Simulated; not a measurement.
# Si: an energy map of one atom

This session takes Si and sets out to map the energy of atom 1 (Si) over a plane.

Method: DFT r2SCAN, scalar-relativistic, plane waves, PAW.

**1. Starting point**

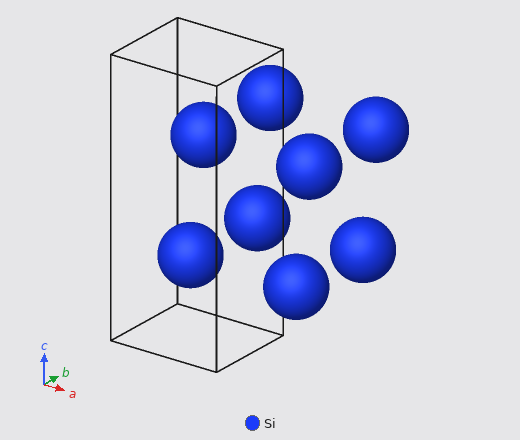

The starting structure, seen slightly off an axis (silicon blue). 2×2×1 cells are drawn.

As a file:

```xyz
2
Lattice="2.6656 0.0000 0.0000 -1.3328 2.3085 0.0000 0.0000 0.0000 4.5063" Properties=species:S:1:pos:R:3 pbc="T T T"
Si    0.0000    1.5390    1.1266
Si    1.3328    0.7695    3.3797
```

It goes back to an entry of the Materials Project, which need not be the stable form.

No relaxation comes first: the listed cell is the starting point.

**2. The reference cell**

Reference values: F = -1276.7517 eV; pressure -1.03 GPa; largest force 0.000 eV/Å; gap on the mesh none (metal). It was computed beforehand with the settings of the runs below.

**3. The scan: an energy map of one atom**

Atom 1 (Si) is moved by p along (1.000, 0.000, 0.000) and q along (0.000, 1.000, 0.000) (Å), all else fixed; its images in the other cells move with it. Points alike by symmetry are run once.

**4. p = -0.450, q = -0.450**

input.yaml reads:

```yaml
crystal:
  lattice:
    - [2.6655775094, 0.0, 0.0]
    - [-1.3327887547, 2.3084578389, 0.0]
    - [0.0, 0.0, 4.50626927]
  atoms:
    - { symbol: Si, position: [0.0670467149, 0.4717313326, 0.25] }
    - { symbol: Si, position: [0.6666666667, 0.3333333333, 0.75] }
basis:
  ecutwfc: 500
kpoints:
  mp_grid: { grid: [24, 24, 10] }
hamiltonian:
  xc: r2scan
scf:
  occupations: { method: gaussian, width: 0.15 }
output:
  forces: true
  stress: true
  eigenvalues: true
```

Launch:

```console
$ dft run input.yaml --threads 1 --pin off --max-ram 2560MiB --backend cpu --events-out ev --progress --plain --runs-dir out
```

Standard output, shortened:

```text
Warning: RAYON_NUM_THREADS=1 ignored (pool sized by the plan → 1); use --threads N
[...]
Pseudopotentials: kind: paw
Pseudopotential: Si, paw, valence charge 4, recommended cutoff 500 eV (meta_gga), Si.paw
Functional definition: r2SCAN
[...]
Crystal: 2 atoms, lattice volume = 27.729 Å³
Basis set: ecut = 500 eV, 701 PW (Γ), exchange–correlation on 80×80×144 points (64 copies of the dense FFT grid, shifted against one another)
Bands: 8, of which v1, the nominal top of the filled ones, is band 4 counted from 1 (3 counted from 0)
Symmetry: 4 space group operations
Space group: P21/m (ITA 11), of the structure as read, at distance tolerance 3.0e-5 Å
k-points: 1740 of 5760
[...]
SCF iter   1: F=—  HF=-1276.840283 eV  |F-HF|=—  |Δ(HF+E_count)|=         —  Δρ=5.92e-3  dr2=8.16e-3  dr2_τ=1.15e-2  ethr=1.77e-3  ⟨swp⟩=5.1  Hψ=112407  notcnv=0
[...]
SCF iter   6: F=-1276.867763 eV  HF=-1276.867762 eV  |F-HF|=6.71e-8  |Δ(HF+E_count)|=   1.43e-6  Δρ=1.05e-5  dr2=1.84e-8  dr2_τ=3.38e-10  ethr=1.25e-9  ⟨swp⟩=6.7  Hψ=77603  notcnv=0
[...]
SCF converged after 6 iterations
Free energy (F): -1276.867763 eV
[...]
E sigma→0 (E₀):  -1276.864092 eV
Entropy (-TS):   -0.007342 eV (-3.671 meV/atom)
Fermi energy:    11.280387 eV
[...]
--- Forces (eV/Å), atoms counted from 1 ---
  atom   1  Si    -0.29421106    -0.10287725     0.00000000
  atom   2  Si     0.29421106     0.10287725     0.00000000
[...]
--- Stress (GPa, compression-positive) ---
        0.034062      -0.238134       0.000000
       -0.238134       1.296000       0.000000
        0.000000       0.000000       9.802131
  P = ⅓ Tr σ = 3.7107 GPa (37.107 kbar)
--- Band table (eV; the first three rows and the last of 1740) ---
  k-point 0: bands = ["-4.4135", "2.6865", "3.3884", "20.2465", "21.3645", "22.0387", "22.6419", "23.2402"]
[...]
```

Wall time 40 s (1 thread of Intel Xeon at 2.70GHz, shared host); peak memory 0.86 GiB.

**5. At p = -0.450, q = 0.000**

Changes to input.yaml since step 4:

```diff
@@ -6,3 +6,3 @@
   atoms:
-    - { symbol: Si, position: [0.0670467149, 0.4717313326, 0.25] }
+    - { symbol: Si, position: [0.1645143819, 0.6666666667, 0.25] }
     - { symbol: Si, position: [0.6666666667, 0.3333333333, 0.75] }
```

Launch:

```console
$ dft run input.yaml --threads 1 --pin off --max-ram 2560MiB --backend cpu --events-out ev --progress --plain --runs-dir out
```

Standard output, shortened:

```text
[...]
SCF converged after 6 iterations
Free energy (F): -1276.799946 eV
[...]
E sigma→0 (E₀):  -1276.796107 eV
Entropy (-TS):   -0.007679 eV (-3.840 meV/atom)
Fermi energy:    11.324805 eV
[...]
--- Forces (eV/Å), atoms counted from 1 ---
  atom   1  Si    -0.18814960    -0.15268895     0.00000000
  atom   2  Si     0.18814960     0.15268895     0.00000000
[...]
--- Stress (GPa, compression-positive) ---
       -0.310879      -0.833829       0.000000
       -0.833829      -0.905306       0.000000
        0.000000       0.000000       3.976654
  P = ⅓ Tr σ = 0.9202 GPa (9.202 kbar)
--- Band table (eV; the first three rows and the last of 1740) ---
  k-point 0: bands = ["-4.4165", "2.6936", "3.4227", "20.5425", "21.6813", "21.7407", "23.1335", "23.1499"]
[...]
```

Run time: 37 s. Hardware: 1 thread of Intel Xeon at 2.70GHz, shared host; peak memory 0.87 GiB.

**6. Point p = -0.450, q = 0.450**

Changes to input.yaml since step 5:

```diff
@@ -6,3 +6,3 @@
   atoms:
-    - { symbol: Si, position: [0.1645143819, 0.6666666667, 0.25] }
+    - { symbol: Si, position: [0.261982049, 0.8616020007, 0.25] }
     - { symbol: Si, position: [0.6666666667, 0.3333333333, 0.75] }
```

Launch:

```console
$ dft run input.yaml --threads 1 --pin off --max-ram 2560MiB --backend cpu --events-out ev --progress --plain --runs-dir out
```

Standard output, shortened:

```text
[...]
SCF converged after 6 iterations
Free energy (F): -1276.800979 eV
[...]
E sigma→0 (E₀):  -1276.797030 eV
Entropy (-TS):   -0.007897 eV (-3.949 meV/atom)
Fermi energy:    11.302771 eV
[...]
--- Forces (eV/Å), atoms counted from 1 ---
  atom   1  Si     0.06742241     0.18951954     0.00000000
  atom   2  Si    -0.06742241    -0.18951954     0.00000000
[...]
--- Stress (GPa, compression-positive) ---
        0.014427      -1.018874       0.000000
       -1.018874      -1.244872       0.000000
        0.000000       0.000000       4.941358
  P = ⅓ Tr σ = 1.2370 GPa (12.370 kbar)
--- Band table (eV; the first three rows and the last of 1740) ---
  k-point 0: bands = ["-4.4169", "2.6904", "3.4193", "20.4879", "21.6908", "21.7945", "23.1642", "23.1939"]
[...]
```

It took 48 s on 1 thread of Intel Xeon at 2.70GHz, shared host; peak memory 0.86 GiB.

**7. At p = 0.000, q = -0.450**

Changes to input.yaml since step 6:

```diff
@@ -6,3 +6,3 @@
   atoms:
-    - { symbol: Si, position: [0.261982049, 0.8616020007, 0.25] }
+    - { symbol: Si, position: [0.2358656663, 0.4717313326, 0.25] }
     - { symbol: Si, position: [0.6666666667, 0.3333333333, 0.75] }
```

Launch:

```console
$ dft run input.yaml --threads 1 --pin off --max-ram 2560MiB --backend cpu --events-out ev --progress --plain --runs-dir out
```

Standard output, shortened:

```text
Warning: RAYON_NUM_THREADS=1 ignored (pool sized by the plan → 1); use --threads N
[...]
Pseudopotentials: kind: paw
Pseudopotential: Si, paw, valence charge 4, recommended cutoff 500 eV (meta_gga), Si.paw
Functional definition: r2SCAN
[...]
Crystal: 2 atoms, lattice volume = 27.729 Å³
Basis set: ecut = 500 eV, 701 PW (Γ), exchange–correlation on 80×80×144 points (64 copies of the dense FFT grid, shifted against one another)
Bands: 8, of which v1, the nominal top of the filled ones, is band 4 counted from 1 (3 counted from 0)
Symmetry: 8 space group operations
Space group: Cmcm (ITA 63), of the structure as read, at distance tolerance 3.0e-5 Å
k-points: 942 of 5760
[...]
SCF iter   1: F=—  HF=-1276.754732 eV  |F-HF|=—  |Δ(HF+E_count)|=         —  Δρ=6.38e-3  dr2=1.03e-2  dr2_τ=9.74e-3  ethr=1.77e-3  ⟨swp⟩=5.0  Hψ=60090  notcnv=0
[...]
SCF iter   6: F=-1276.776331 eV  HF=-1276.776331 eV  |F-HF|=1.91e-8  |Δ(HF+E_count)|=   4.69e-7  Δρ=5.79e-6  dr2=7.94e-9  dr2_τ=3.50e-11  ethr=1.25e-9  ⟨swp⟩=6.5  Hψ=40764  notcnv=0
[...]
SCF converged after 6 iterations
Free energy (F): -1276.776331 eV
[...]
E sigma→0 (E₀):  -1276.772405 eV
Entropy (-TS):   -0.007852 eV (-3.926 meV/atom)
Fermi energy:    11.327468 eV
[...]
--- Forces (eV/Å), atoms counted from 1 ---
  atom   1  Si     0.00000000    -0.05777625     0.00000000
  atom   2  Si     0.00000000     0.05777625     0.00000000
[...]
--- Stress (GPa, compression-positive) ---
       -2.251382       0.000000       0.000000
        0.000000      -0.121580       0.000000
        0.000000       0.000000       2.915633
  P = ⅓ Tr σ = 0.1809 GPa (1.809 kbar)
--- Band table (eV; the first three rows and the last of 942) ---
  k-point 0: bands = ["-4.4178", "2.6943", "3.4305", "20.6434", "21.5463", "21.9410", "22.9124", "23.1300"]
[...]
```

Wall time 22 s (1 thread of Intel Xeon at 2.70GHz, shared host); peak memory 0.64 GiB.

**8. At p = 0.000, q = 0.450**

Changes to input.yaml since step 7:

```diff
@@ -6,3 +6,3 @@
   atoms:
-    - { symbol: Si, position: [0.2358656663, 0.4717313326, 0.25] }
+    - { symbol: Si, position: [0.4308010004, 0.8616020007, 0.25] }
     - { symbol: Si, position: [0.6666666667, 0.3333333333, 0.75] }
```

Launch:

```console
$ dft run input.yaml --threads 1 --pin off --max-ram 2560MiB --backend cpu --events-out ev --progress --plain --runs-dir out
```

Standard output, shortened:

```text
Warning: RAYON_NUM_THREADS=1 ignored (pool sized by the plan → 1); use --threads N
[...]
Pseudopotentials: kind: paw
Pseudopotential: Si, paw, valence charge 4, recommended cutoff 500 eV (meta_gga), Si.paw
Functional definition: r2SCAN
[...]
Crystal: 2 atoms, lattice volume = 27.729 Å³
Basis set: ecut = 500 eV, 701 PW (Γ), exchange–correlation on 80×80×144 points (64 copies of the dense FFT grid, shifted against one another)
Bands: 8, of which v1, the nominal top of the filled ones, is band 4 counted from 1 (3 counted from 0)
Symmetry: 8 space group operations
Space group: Cmcm (ITA 63), of the structure as read, at distance tolerance 3.0e-5 Å
k-points: 942 of 5760
[...]
SCF iter   1: F=—  HF=-1276.797354 eV  |F-HF|=—  |Δ(HF+E_count)|=         —  Δρ=6.35e-3  dr2=9.64e-3  dr2_τ=1.05e-2  ethr=1.77e-3  ⟨swp⟩=5.0  Hψ=60701  notcnv=0
[...]
SCF iter   6: F=-1276.821863 eV  HF=-1276.821863 eV  |F-HF|=3.26e-8  |Δ(HF+E_count)|=   7.22e-7  Δρ=6.88e-6  dr2=8.58e-9  dr2_τ=9.85e-11  ethr=1.25e-9  ⟨swp⟩=6.6  Hψ=41165  notcnv=0
[...]
SCF converged after 6 iterations
Free energy (F): -1276.821863 eV
[...]
E sigma→0 (E₀):  -1276.818278 eV
Entropy (-TS):   -0.007169 eV (-3.584 meV/atom)
Fermi energy:    11.319474 eV
[...]
--- Forces (eV/Å), atoms counted from 1 ---
  atom   1  Si     0.00000000     0.29366350     0.00000000
  atom   2  Si     0.00000000    -0.29366350     0.00000000
[...]
--- Stress (GPa, compression-positive) ---
        0.346052       0.000000       0.000000
        0.000000      -0.701143       0.000000
        0.000000       0.000000       5.099617
  P = ⅓ Tr σ = 1.5815 GPa (15.815 kbar)
--- Band table (eV; the first three rows and the last of 942) ---
  k-point 0: bands = ["-4.4158", "2.6927", "3.4139", "20.4597", "21.5900", "21.8031", "23.1698", "23.2096"]
[...]
```

Run time: 25 s. Hardware: 1 thread of Intel Xeon at 2.70GHz, shared host; peak memory 0.63 GiB.

**9. At p = -0.450, q = -0.225**

Changes to input.yaml since step 8:

```diff
@@ -6,3 +6,3 @@
   atoms:
-    - { symbol: Si, position: [0.4308010004, 0.8616020007, 0.25] }
+    - { symbol: Si, position: [0.1157805484, 0.5691989996, 0.25] }
     - { symbol: Si, position: [0.6666666667, 0.3333333333, 0.75] }
```

Launch:

```console
$ dft run input.yaml --threads 1 --pin off --max-ram 2560MiB --backend cpu --events-out ev --progress --plain --runs-dir out
```

Standard output, shortened:

```text
[...]
SCF converged after 6 iterations
Free energy (F): -1276.837434 eV
[...]
E sigma→0 (E₀):  -1276.833843 eV
Entropy (-TS):   -0.007181 eV (-3.591 meV/atom)
Fermi energy:    11.305541 eV
[...]
--- Forces (eV/Å), atoms counted from 1 ---
  atom   1  Si    -0.26107070    -0.16162134     0.00000000
  atom   2  Si     0.26107070     0.16162134     0.00000000
[...]
--- Stress (GPa, compression-positive) ---
       -0.088094      -0.532650       0.000000
       -0.532650       0.282090       0.000000
        0.000000       0.000000       6.543383
  P = ⅓ Tr σ = 2.2458 GPa (22.458 kbar)
--- Band table (eV; the first three rows and the last of 1740) ---
  k-point 0: bands = ["-4.4153", "2.6910", "3.4056", "20.3863", "21.5068", "21.8878", "23.0892", "23.1909"]
[...]
```

Wall time 39 s (1 thread of Intel Xeon at 2.70GHz, shared host); peak memory 0.86 GiB.

**10. Point p = -0.450, q = 0.225**

Changes to input.yaml since step 9:

```diff
@@ -6,3 +6,3 @@
   atoms:
-    - { symbol: Si, position: [0.1157805484, 0.5691989996, 0.25] }
+    - { symbol: Si, position: [0.2132482155, 0.7641343337, 0.25] }
     - { symbol: Si, position: [0.6666666667, 0.3333333333, 0.75] }
```

Launch:

```console
$ dft run input.yaml --threads 1 --pin off --max-ram 2560MiB --backend cpu --events-out ev --progress --plain --runs-dir out
```

Standard output, shortened:

```text
[...]
SCF converged after 6 iterations
Free energy (F): -1276.779725 eV
[...]
E sigma→0 (E₀):  -1276.775773 eV
Entropy (-TS):   -0.007904 eV (-3.952 meV/atom)
Fermi energy:    11.319780 eV
[...]
--- Forces (eV/Å), atoms counted from 1 ---
  atom   1  Si    -0.06270091    -0.00668707     0.00000000
  atom   2  Si     0.06270091     0.00668707     0.00000000
[...]
--- Stress (GPa, compression-positive) ---
       -0.526991      -0.997534       0.000000
       -0.997534      -1.657999       0.000000
        0.000000       0.000000       3.317173
  P = ⅓ Tr σ = 0.3774 GPa (3.774 kbar)
--- Band table (eV; the first three rows and the last of 1740) ---
  k-point 0: bands = ["-4.4179", "2.6932", "3.4283", "20.6085", "21.5727", "21.9275", "22.9615", "23.1369"]
[...]
```

It took 44 s on 1 thread of Intel Xeon at 2.70GHz, shared host; peak memory 0.86 GiB.

**11. Point p = -0.225, q = -0.450**

Changes to input.yaml since step 10:

```diff
@@ -6,3 +6,3 @@
   atoms:
-    - { symbol: Si, position: [0.2132482155, 0.7641343337, 0.25] }
+    - { symbol: Si, position: [0.1514561906, 0.4717313326, 0.25] }
     - { symbol: Si, position: [0.6666666667, 0.3333333333, 0.75] }
```

Launch:

```console
$ dft run input.yaml --threads 1 --pin off --max-ram 2560MiB --backend cpu --events-out ev --progress --plain --runs-dir out
```

Standard output, shortened:

```text
Warning: RAYON_NUM_THREADS=1 ignored (pool sized by the plan → 1); use --threads N
[...]
Pseudopotentials: kind: paw
Pseudopotential: Si, paw, valence charge 4, recommended cutoff 500 eV (meta_gga), Si.paw
Functional definition: r2SCAN
[...]
Crystal: 2 atoms, lattice volume = 27.729 Å³
Basis set: ecut = 500 eV, 701 PW (Γ), exchange–correlation on 80×80×144 points (64 copies of the dense FFT grid, shifted against one another)
Bands: 8, of which v1, the nominal top of the filled ones, is band 4 counted from 1 (3 counted from 0)
Symmetry: 4 space group operations
Space group: P21/m (ITA 11), of the structure as read, at distance tolerance 3.0e-5 Å
k-points: 1740 of 5760
[...]
SCF iter   1: F=—  HF=-1276.781774 eV  |F-HF|=—  |Δ(HF+E_count)|=         —  Δρ=6.22e-3  dr2=9.57e-3  dr2_τ=1.02e-2  ethr=1.77e-3  ⟨swp⟩=5.0  Hψ=111701  notcnv=0
[...]
SCF iter   6: F=-1276.804856 eV  HF=-1276.804855 eV  |F-HF|=3.69e-8  |Δ(HF+E_count)|=   8.54e-7  Δρ=7.61e-6  dr2=1.04e-8  dr2_τ=1.30e-10  ethr=1.25e-9  ⟨swp⟩=6.7  Hψ=76510  notcnv=0
[...]
SCF converged after 6 iterations
Free energy (F): -1276.804856 eV
[...]
E sigma→0 (E₀):  -1276.800974 eV
Entropy (-TS):   -0.007762 eV (-3.881 meV/atom)
Fermi energy:    11.316300 eV
[...]
--- Forces (eV/Å), atoms counted from 1 ---
  atom   1  Si    -0.23424600    -0.07592031     0.00000000
  atom   2  Si     0.23424600     0.07592031     0.00000000
[...]
--- Stress (GPa, compression-positive) ---
       -1.485913      -0.129415       0.000000
       -0.129415       0.454590       0.000000
        0.000000       0.000000       4.570396
  P = ⅓ Tr σ = 1.1797 GPa (11.797 kbar)
--- Band table (eV; the first three rows and the last of 1740) ---
  k-point 0: bands = ["-4.4165", "2.6925", "3.4196", "20.5055", "21.7100", "21.7223", "23.1590", "23.1821"]
[...]
```

Wall time 48 s (1 thread of Intel Xeon at 2.70GHz, shared host); peak memory 0.86 GiB.

**12. At p = -0.225, q = 0.000**

Changes to input.yaml since step 11:

```diff
@@ -6,3 +6,3 @@
   atoms:
-    - { symbol: Si, position: [0.1514561906, 0.4717313326, 0.25] }
+    - { symbol: Si, position: [0.2489238576, 0.6666666667, 0.25] }
     - { symbol: Si, position: [0.6666666667, 0.3333333333, 0.75] }
@@ -20 +20,5 @@
   eigenvalues: true
+  write_density: true
+  write_potential: true
+  elf: true
+  volumetric_format: npy
```

Launch:

```console
$ dft run input.yaml --threads 1 --pin off --max-ram 2560MiB --backend cpu --events-out ev --progress --plain --runs-dir out
```

Standard output, shortened:

```text
Warning: RAYON_NUM_THREADS=1 ignored (pool sized by the plan → 1); use --threads N
[...]
Pseudopotentials: kind: paw
Pseudopotential: Si, paw, valence charge 4, recommended cutoff 500 eV (meta_gga), Si.paw
Functional definition: r2SCAN
[...]
Crystal: 2 atoms, lattice volume = 27.729 Å³
Basis set: ecut = 500 eV, 701 PW (Γ), exchange–correlation on 80×80×144 points (64 copies of the dense FFT grid, shifted against one another)
Bands: 8, of which v1, the nominal top of the filled ones, is band 4 counted from 1 (3 counted from 0)
Symmetry: 4 space group operations
Space group: P21/m (ITA 11), of the structure as read, at distance tolerance 3.0e-5 Å
k-points: 1740 of 5760
[...]
SCF iter   1: F=—  HF=-1276.742498 eV  |F-HF|=—  |Δ(HF+E_count)|=         —  Δρ=6.92e-3  dr2=1.17e-2  dr2_τ=9.51e-3  ethr=1.77e-3  ⟨swp⟩=5.0  Hψ=111509  notcnv=0
[...]
SCF iter   6: F=-1276.765023 eV  HF=-1276.765023 eV  |F-HF|=2.54e-8  |Δ(HF+E_count)|=   5.31e-7  Δρ=6.19e-6  dr2=8.36e-9  dr2_τ=4.73e-11  ethr=1.25e-9  ⟨swp⟩=10.5  Hψ=103862  notcnv=0
[...]
SCF converged after 6 iterations
Free energy (F): -1276.765023 eV
[...]
E sigma→0 (E₀):  -1276.761093 eV
Entropy (-TS):   -0.007860 eV (-3.930 meV/atom)
Fermi energy:    11.365690 eV
[...]
--- Forces (eV/Å), atoms counted from 1 ---
  atom   1  Si    -0.11219929    -0.04797585     0.00000000
  atom   2  Si     0.11219929     0.04797585     0.00000000
[...]
--- Stress (GPa, compression-positive) ---
       -1.333208      -0.379119       0.000000
       -0.379119      -1.454827       0.000000
        0.000000       0.000000       1.186870
  P = ⅓ Tr σ = -0.5337 GPa (-5.337 kbar)
--- Band table (eV; the first three rows and the last of 1740) ---
  k-point 0: bands = ["-4.4157", "2.6984", "3.4411", "20.8131", "21.4128", "22.0057", "22.7152", "23.1029"]
[...]
```

Wall time 74 s (1 thread of Intel Xeon at 2.70GHz, shared host); peak memory 0.84 GiB.

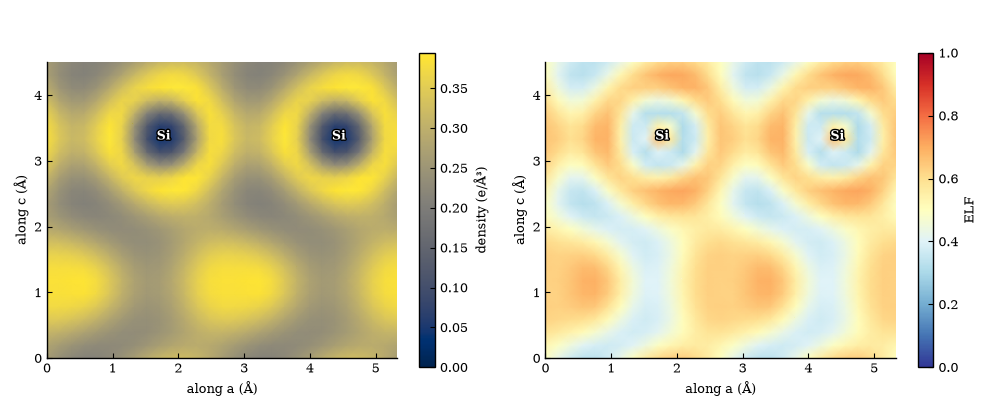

Density (left) and ELF (right) in a lattice plane of the grid's cell (edges 2.67 and 4.51 Å, at 0.333 of the third edge), which holds Si. Only atoms in the plane are labelled. Both are smooth fields of the valence electrons: close to the nuclei they are not physical.

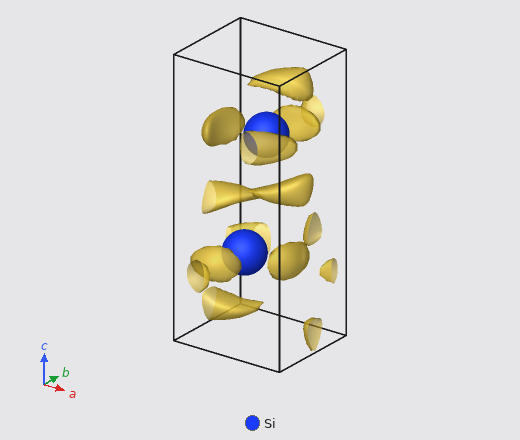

Surface of ELF = 0.68, drawn in one cell.

The highest ELF values outside the cores: 0.74 on the Si–Si line, 0.9 Å from Si.

**13. At p = -0.225, q = 0.450**

Changes to input.yaml since step 12:

```diff
@@ -6,3 +6,3 @@
   atoms:
-    - { symbol: Si, position: [0.2489238576, 0.6666666667, 0.25] }
+    - { symbol: Si, position: [0.3463915247, 0.8616020007, 0.25] }
     - { symbol: Si, position: [0.6666666667, 0.3333333333, 0.75] }
@@ -20,5 +20 @@
   eigenvalues: true
-  write_density: true
-  write_potential: true
-  elf: true
-  volumetric_format: npy
```

Launch:

```console
$ dft run input.yaml --threads 1 --pin off --max-ram 2560MiB --backend cpu --events-out ev --progress --plain --runs-dir out
```

Standard output, shortened:

```text
Warning: RAYON_NUM_THREADS=1 ignored (pool sized by the plan → 1); use --threads N
[...]
Pseudopotentials: kind: paw
Pseudopotential: Si, paw, valence charge 4, recommended cutoff 500 eV (meta_gga), Si.paw
Functional definition: r2SCAN
[...]
Crystal: 2 atoms, lattice volume = 27.729 Å³
Basis set: ecut = 500 eV, 701 PW (Γ), exchange–correlation on 80×80×144 points (64 copies of the dense FFT grid, shifted against one another)
Bands: 8, of which v1, the nominal top of the filled ones, is band 4 counted from 1 (3 counted from 0)
Symmetry: 4 space group operations
Space group: P21/m (ITA 11), of the structure as read, at distance tolerance 3.0e-5 Å
k-points: 1740 of 5760
[...]
SCF iter   1: F=—  HF=-1276.791555 eV  |F-HF|=—  |Δ(HF+E_count)|=         —  Δρ=6.21e-3  dr2=9.42e-3  dr2_τ=1.04e-2  ethr=1.77e-3  ⟨swp⟩=5.0  Hψ=111894  notcnv=0
[...]
SCF iter   6: F=-1276.815354 eV  HF=-1276.815354 eV  |F-HF|=3.93e-8  |Δ(HF+E_count)|=   8.91e-7  Δρ=7.79e-6  dr2=1.08e-8  dr2_τ=1.42e-10  ethr=1.25e-9  ⟨swp⟩=6.7  Hψ=76372  notcnv=0
[...]
SCF converged after 6 iterations
Free energy (F): -1276.815354 eV
[...]
E sigma→0 (E₀):  -1276.811553 eV
Entropy (-TS):   -0.007602 eV (-3.801 meV/atom)
Fermi energy:    11.315301 eV
[...]
--- Forces (eV/Å), atoms counted from 1 ---
  atom   1  Si     0.05357025     0.27024455     0.00000000
  atom   2  Si    -0.05357025    -0.27024455     0.00000000
[...]
--- Stress (GPa, compression-positive) ---
        0.277271      -0.683517       0.000000
       -0.683517      -0.854968       0.000000
        0.000000       0.000000       5.127924
  P = ⅓ Tr σ = 1.5167 GPa (15.167 kbar)
--- Band table (eV; the first three rows and the last of 1740) ---
  k-point 0: bands = ["-4.4160", "2.6921", "3.4154", "20.4659", "21.6493", "21.7663", "23.1688", "23.2123"]
[...]
```

It took 51 s on 1 thread of Intel Xeon at 2.70GHz, shared host; peak memory 0.86 GiB.

(Continued in part 2 of 2.)
